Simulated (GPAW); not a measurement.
# Mg₂Si: electron bands

Mg₂Si (space group Fm3̄m, No. 225); a = 6.350 Å. The plot shows bands calculated in GPAW with the PBE functional (a plane-wave cutoff of 450 eV). Dots are the computed points. Zero is the top of the valence band.

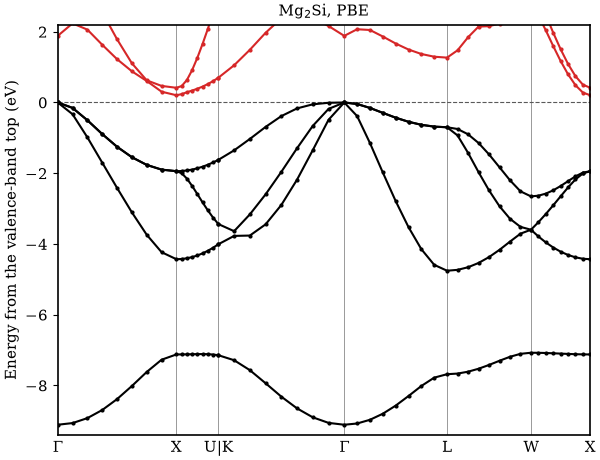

Along this path the valence-band top lies at Γ and the conduction-band bottom at X. The gap between them is 0.20 eV and indirect; the smallest vertical gap is 1.88 eV, at Γ. The uppermost set of filled bands, three in number, spans 4.8 eV on these lines. A gap of 2.3 eV parts them from the next set. PBE as a rule gives too small a gap, so the measured one is probably larger.

| point | highest filled (eV) | lowest empty (eV) | difference (eV) |
| --- | --- | --- | --- |
| Γ | 0.00 | 1.88 | 1.88 |
| X | −1.94 | 0.20 | 2.15 |
| U | −1.62 | 0.70 | 2.32 |
| K | −1.62 | 0.70 | 2.32 |
| L | −0.70 | 1.27 | 1.97 |
| W | −2.65 | 2.67 | 5.32 |

Some of these levels lie outside the frame of the plot.

Wall times in the study that this comes from, which may hold more runs than are used here (GPAW, PBE, Mg2Si, 3 atoms, cutoff 450 eV), all on 8 MPI ranks of Intel Xeon Platinum 8259CL at 2.50GHz (Skylake/Cascade Lake), shared host:

| run | k-mesh | wall time |
| --- | --- | --- |
| SCF | 6×6×6 | 7 s |
| bands | – | 8.8 s |

Each time is that of one step. Some steps read the files of earlier runs, which need not all be listed here.
